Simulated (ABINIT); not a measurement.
Optical-spectrum calculation, with input and output: TaSeS (part 1 of 2)

System: TaSeS (P3m1, 3 atoms in the cell).
Method: Kohn-Sham DFT of a periodic cell, LDA, PseudoDojo NC SR LDA v0.4.1 standard, no spin polarisation (ABINIT 10.8.3).

The structure derives from a Materials Project entry.

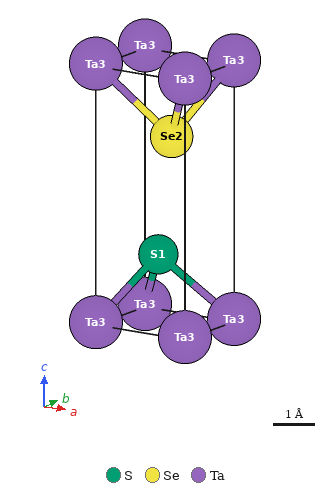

*The structure (ball-and-stick view of the cell of the calculation, seen slightly off an axis; atoms are numbered from 1 in the order of the input). An atom can appear more than once, as a periodic image.*

## The input
```
# Datasets
ndtset 3

# Pseudopotentials
pp_dirpath "./"
pseudos "S.upf, Se.upf, Ta.upf"

# Structure
structure "poscar:POSCAR"
natom 3

# Plane-wave basis
ecut 43.0

# k points
ngkpt 10 10 4
nshiftk 1
shiftk 0.0 0.0 0.5
istwfk *1

# Exchange and correlation
ixc 7

# Bands and occupations
occopt 3
tsmear 0.05 eV

# SCF cycle
nstep 80
diemix 0.2
nline 3

# Output
iomode 3
prteig 0
prtebands 0

# Dataset 1: ground state
nband1 22
tolvrs1 1.0e-12
prtden1 1
prtwf1 0
kptopt1 1

# Dataset 2: empty bands at fixed density
iscf2 -3
getden2 1
nband2 28
nbdbuf2 4
tolwfr2 1.0e-12
nstep2 120
prtden2 0
kptopt2 1

# Dataset 3: wave functions and velocity matrix elements in the full zone
optdriver3 8
wfk_task3 "wfk_optics_fullbz"
getwfk3 2
nband3 24
kptopt3 1
prtevk3 1
inclvkb3 2
```

## File POSCAR
```
TaSeS
1.0
    3.4333282300      0.0000000000      0.0000000000
   -1.7166641100      2.9733494600      0.0000000000
    0.0000000000      0.0000000000      6.3999508500
S Se Ta
1 1 1
Direct
    0.3333333333      0.6666666667      0.2454950000  S
    0.6666666667      0.3333333333      0.7439080000  Se
    0.0000000000      0.0000000000      0.0105970000  Ta
```

## File optic.abi
```
&FILES
 ddkfile_1 = 'runo_DS3_1_EVK.nc',
 ddkfile_2 = 'runo_DS3_2_EVK.nc',
 ddkfile_3 = 'runo_DS3_3_EVK.nc',
 wfkfile = 'runo_DS3_WFK.nc'
/
&PARAMETERS
 broadening = 0.003675,
 domega = 0.002,
 maxomega = 0.8,
 scissor = 0.000000,
 tolerance = 0.002
/
&COMPUTATIONS
 num_lin_comp = 2,
 lin_comp = 11,33,
 num_nonlin_comp = 0
/
```

Run on 1 thread of AMD EPYC (Zen 5), 16 GiB of memory available, shared host.

Launch command:
```bash
abinit run.abi > log 2>&1
optic optic.abi > optic.log 2>&1
```

## The program's output
```
.Version 10.8.3 of ABINIT
 DATASET    1 : space group P3 m 1 (#156); Bravais hP (primitive hexag.)
================================================================================
 Values of the parameters that define the memory need for DATASET  1.
     intxc =       0    ionmov =       0      iscf =       7    lmnmax =       8
     lnmax =       8     mgfft =      72  mpssoang =       4    mqgrid =    3571
     natom =       3  nloc_mem =       1    nspden =       1   nspinor =       1
    nsppol =       1      nsym =       6    n1xccc =    2501    ntypat =       3
    occopt =       3   xclevel =       1
       mpw =        5988          nfft =      115200          nkpt =          44
================================================================================
================================================================================

 DATASET    2 : space group P3 m 1 (#156); Bravais hP (primitive hexag.)
================================================================================
 Values of the parameters that define the memory need for DATASET  2.
     intxc =       0    ionmov =       0      iscf =      -3    lmnmax =       8
     lnmax =       8     mgfft =      72  mpssoang =       4    mqgrid =    3571
     natom =       3  nloc_mem =       1    nspden =       1   nspinor =       1
    nsppol =       1      nsym =       6    n1xccc =    2501    ntypat =       3
    occopt =       3   xclevel =       1
       mpw =        5988          nfft =      115200          nkpt =          44
================================================================================
================================================================================

 DATASET    3 : space group P3 m 1 (#156); Bravais hP (primitive hexag.)
================================================================================
 Values of the parameters that define the memory need for DATASET  3.
     intxc =       0    ionmov =       0      iscf =       7    lmnmax =       8
     lnmax =       8     mgfft =      72  mpssoang =       4    mqgrid =    3571
     natom =       3  nloc_mem =       1    nspden =       1   nspinor =       1
    nsppol =       1      nsym =       6    n1xccc =    2501    ntypat =       3
    occopt =       3   xclevel =       1
       mpw =        5988          nfft =      115200          nkpt =          44
================================================================================
================================================================================

--------------------------------------------------------------------------------
------------- Echo of variables that govern the present computation ------------
--------------------------------------------------------------------------------
 -outvars: echo values of preprocessed input variables --------
            acell      1.0000000000E+00  1.0000000000E+00  1.0000000000E+00 Bohr
              amu      3.20660000E+01  7.89600000E+01  1.80947900E+02
           diemix      2.00000000E-01
             ecut      4.30000000E+01 Hartree
           getden1          0
           getden2          1
           getden3          0
           getwfk1          0
           getwfk2          0
           getwfk3          2
             iscf1          7
             iscf2         -3
             iscf3          7
              ixc           7
           jdtset        1    2    3
         kptrlatt       10    0    0      0   10    0      0    0    4
          kptrlen      4.83766173E+01
            natom           3
            nband1         22
            nband2         28
            nband3         24
           nbdbuf1          0
           nbdbuf2          4
           nbdbuf3          0
           ndtset           3
            ngfft          40      40      72
             nkpt          44
            nline           3
            nstep1         80
            nstep2        120
            nstep3         80
             nsym           6
           ntypat           3
           occopt           3
        optdriver1          0
        optdriver2          0
        optdriver3          8
           prtden1          1
           prtden2          0
           prtden3          1
        prtebands           0
           prteig           0
           prtevk1          0
           prtevk2          0
           prtevk3          1
            prtwf1          0
            prtwf2          1
            prtwf3          1
            rprim      6.4880500550E+00  0.0000000000E+00  0.0000000000E+00
                      -3.2440250181E+00  5.6188161560E+00  0.0000000000E+00
                       0.0000000000E+00  0.0000000000E+00  1.2094154326E+01
           shiftk      0.00000000E+00  0.00000000E+00  5.00000000E-01
          spgroup         156
           tolvrs1     1.00000000E-12
           tolvrs2     0.00000000E+00
           tolvrs3     0.00000000E+00
           tolwfr1     0.00000000E+00
           tolwfr2     1.00000000E-12
           tolwfr3     0.00000000E+00
           tsmear      1.83746611E-03 Hartree
            typat      1  2  3
         wfk_task1          0
         wfk_task2          0
         wfk_task3          7
           xangst      3.1616668133E-09  1.9822329734E+00  1.5711559339E+00
                       1.7166641165E+00  9.9111648677E-01  4.7609746369E+00
                      -1.7166642554E-10  9.9111656867E-11  6.7820279157E-02
            xcart      5.9746843784E-09  3.7458774375E+00  2.9690544162E+00
                       3.2440250303E+00  1.8729387189E+00  8.9969381562E+00
                      -3.2440252928E-10  1.8729388736E-10  1.2816175339E-01
             xred      3.3333333330E-01  6.6666666670E-01  2.4549500000E-01
                       6.6666666663E-01  3.3333333337E-01  7.4390800000E-01
                      -3.3333336091E-11  3.3333336091E-11  1.0597000000E-02
            znucl       16.00000   34.00000   73.00000

================================================================================

 chkinp: Checking input parameters for consistency, jdtset=   1.

 chkinp: Checking input parameters for consistency, jdtset=   2.

 chkinp: Checking input parameters for consistency, jdtset=   3.

================================================================================
== DATASET  1 ==================================================================

--- !DatasetInfo
iteration_state: {dtset: 1, }
dimensions: {natom: 3, nkpt: 44, mband: 22, nsppol: 1, nspinor: 1, nspden: 1, mpw: 5988, }
cutoff_energies: {ecut:  43.0, pawecutdg:  -1.0, }
electrons: {nelect:   3.50000000E+01, charge:   0.00000000E+00, occopt:   3.00000000E+00, tsmear:   1.83746611E-03, }
meta: {optdriver: 0, ionmov: 0, optcell: 0, iscf: 7, paral_kgb: 0, }
...

 Exchange-correlation functional for the present dataset will be:
  LDA: Perdew-Wang 92 LSD fit to Ceperley-Alder data - ixc=7
  J.P.Perdew and Y.Wang, PRB 45, 13244 (1992)

 Real(R)+Recip(G) space primitive vectors, cartesian coordinates (Bohr,Bohr^-1):
 R(1)=  6.4880501  0.0000000  0.0000000  G(1)=  0.1541295  0.0889867  0.0000000
 R(2)= -3.2440250  5.6188162  0.0000000  G(2)=  0.0000000  0.1779734  0.0000000
 R(3)=  0.0000000  0.0000000 12.0941543  G(3)=  0.0000000  0.0000000  0.0826846
 Unit cell volume ucvol=  4.4089434E+02 bohr^3
 Angles (23,13,12)=  9.00000000E+01  9.00000000E+01  1.20000000E+02 degrees

 getcut: wavevector=  0.0000  0.0000  0.0000  ngfft=  40  40  72
         ecut(hartree)=     43.000   => boxcut(ratio)=   2.01678

--- Pseudopotential description ------------------------------------------------
- pspini: atom type   1  psp file is ./S.upf
  16.00000   6.00000  180309                  znucl, zion, pspdat
12 -1012 2 -1 1132                            pspcod,pspxc,lmax,lloc,mmax
     nproj     2     2     2     0

- pspini: atom type   2  psp file is ./Se.upf
  34.00000  16.00000  180309                  znucl, zion, pspdat
12 -1012 2 -1 1198                            pspcod,pspxc,lmax,lloc,mmax
     nproj     2     2     2     0

- pspini: atom type   3  psp file is ./Ta.upf
  73.00000  13.00000  180309                  znucl, zion, pspdat
12 -1012 3 -1 1432                            pspcod,pspxc,lmax,lloc,mmax
     nproj     2     2     2     2

   2.05367425E+03                                ecore*ucvol(ha*bohr**3)
--------------------------------------------------------------------------------

================================================================================

--- !BeginCycle
iteration_state: {dtset: 1, }
solver: {iscf: 7, nstep: 80, nline: 3, wfoptalg: 0, }
tolerances: {tolvrs: 1.00E-12, }
...

     iter   Etot(hartree)      deltaE(h)  residm     vres2
 ETOT  1  -192.59293013210    -1.926E+02 2.326E+00 2.079E+03
 ETOT  2  -197.44730905883    -4.854E+00 1.085E-01 4.642E+02
 ETOT  3  -197.47842496178    -3.112E-02 3.250E-02 2.098E+02
 ETOT  4  -197.50212371547    -2.370E-02 3.653E-02 3.822E+01
 ETOT  5  -197.50460115129    -2.477E-03 1.438E-02 2.347E+01
 ETOT  6  -197.50537344138    -7.723E-04 2.021E-02 9.976E-01
 ETOT  7  -197.50536602886     7.413E-06 1.115E-02 1.435E+00
 ETOT  8  -197.50541393376    -4.790E-05 7.717E-03 4.086E-01
 ETOT  9  -197.50544069779    -2.676E-05 5.033E-03 4.247E-02
 ETOT 10  -197.50544243921    -1.741E-06 4.022E-03 5.579E-03
 ETOT 11  -197.50544272503    -2.858E-07 4.215E-03 4.396E-04
 ETOT 12  -197.50544274511    -2.008E-08 2.936E-03 7.763E-05
 ETOT 13  -197.50544274910    -3.991E-09 2.418E-03 1.438E-05
 ETOT 14  -197.50544274990    -8.043E-10 1.403E-03 1.727E-06
 ETOT 15  -197.50544274999    -8.532E-11 1.004E-03 7.207E-07
 ETOT 16  -197.50544275003    -3.917E-11 5.413E-04 1.116E-07
 ETOT 17  -197.50544275003    -5.997E-12 4.300E-04 3.436E-08
 ETOT 18  -197.50544275004    -1.364E-12 1.916E-04 3.361E-08
 ETOT 19  -197.50544275004    -3.780E-12 2.710E-04 9.513E-09
 ETOT 20  -197.50544275004     1.705E-12 8.221E-05 6.071E-10
 ETOT 21  -197.50544275003     3.126E-12 1.634E-04 4.978E-10
 ETOT 22  -197.50544275004    -4.263E-12 3.997E-05 2.910E-11
 ETOT 23  -197.50544275004     9.663E-13 9.564E-05 1.130E-11
 ETOT 24  -197.50544275004     1.393E-12 1.988E-05 2.401E-12
 ETOT 25  -197.50544275004     3.126E-13 5.492E-05 1.741E-12
 ETOT 26  -197.50544275004    -2.331E-12 1.096E-05 7.076E-13

 At SCF step   26       vres2   =  7.08E-13 < tolvrs=  1.00E-12 =>converged.

 Cartesian components of stress tensor (hartree/bohr^3)
  sigma(1 1)=  2.42197373E-04  sigma(3 2)=  0.00000000E+00
  sigma(2 2)=  2.42197422E-04  sigma(3 1)=  0.00000000E+00
  sigma(3 3)=  2.55422600E-04  sigma(2 1)= -1.81731538E-11

--- !ResultsGS
iteration_state: {dtset: 1, }
comment   : Summary of ground state results
lattice_vectors:
- [  6.4880501,   0.0000000,   0.0000000, ]
- [ -3.2440250,   5.6188162,   0.0000000, ]
- [  0.0000000,   0.0000000,  12.0941543, ]
lattice_lengths: [   6.48805,    6.48805,   12.09415, ]
lattice_angles: [ 90.000,  90.000, 120.000, ] # degrees, (23, 13, 12)
lattice_volume:   4.4089434E+02
convergence: {deltae: -2.331E-12, res2:  7.076E-13, residm:  1.096E-05, diffor: null, }
etotal    :  -1.97505443E+02
entropy   :   0.00000000E+00
fermie    :   2.39734534E-01
cartesian_stress_tensor: # hartree/bohr^3
- [  2.42197373E-04,  -1.81731538E-11,   0.00000000E+00, ]
- [ -1.81731538E-11,   2.42197422E-04,   0.00000000E+00, ]
- [  0.00000000E+00,   0.00000000E+00,   2.55422600E-04, ]
pressure_GPa:  -7.2554E+00
xred      :
- [  3.3333E-01,   6.6667E-01,   2.4549E-01,  S]
- [  6.6667E-01,   3.3333E-01,   7.4391E-01, Se]
- [ -3.3333E-11,   3.3333E-11,   1.0597E-02, Ta]
cartesian_forces: # hartree/bohr
- [  8.85367678E-28,  -1.53350181E-27,  -1.35040552E-02, ]
- [ -2.03634566E-26,   3.52705415E-26,   1.38456501E-02, ]
- [  1.94780889E-26,  -3.37370397E-26,  -3.41594942E-04, ]
force_length_stats: {min:   3.41594942E-04, max:   1.38456501E-02, mean:   9.23043343E-03, }
...

 Integrated electronic density in atomic spheres:
```

Time and hardware: the ABINIT run behind this (3 atoms in its input) took 7.6 min on one thread of AMD EPYC 9R45 (Zen 5). The machine was shared with other jobs.
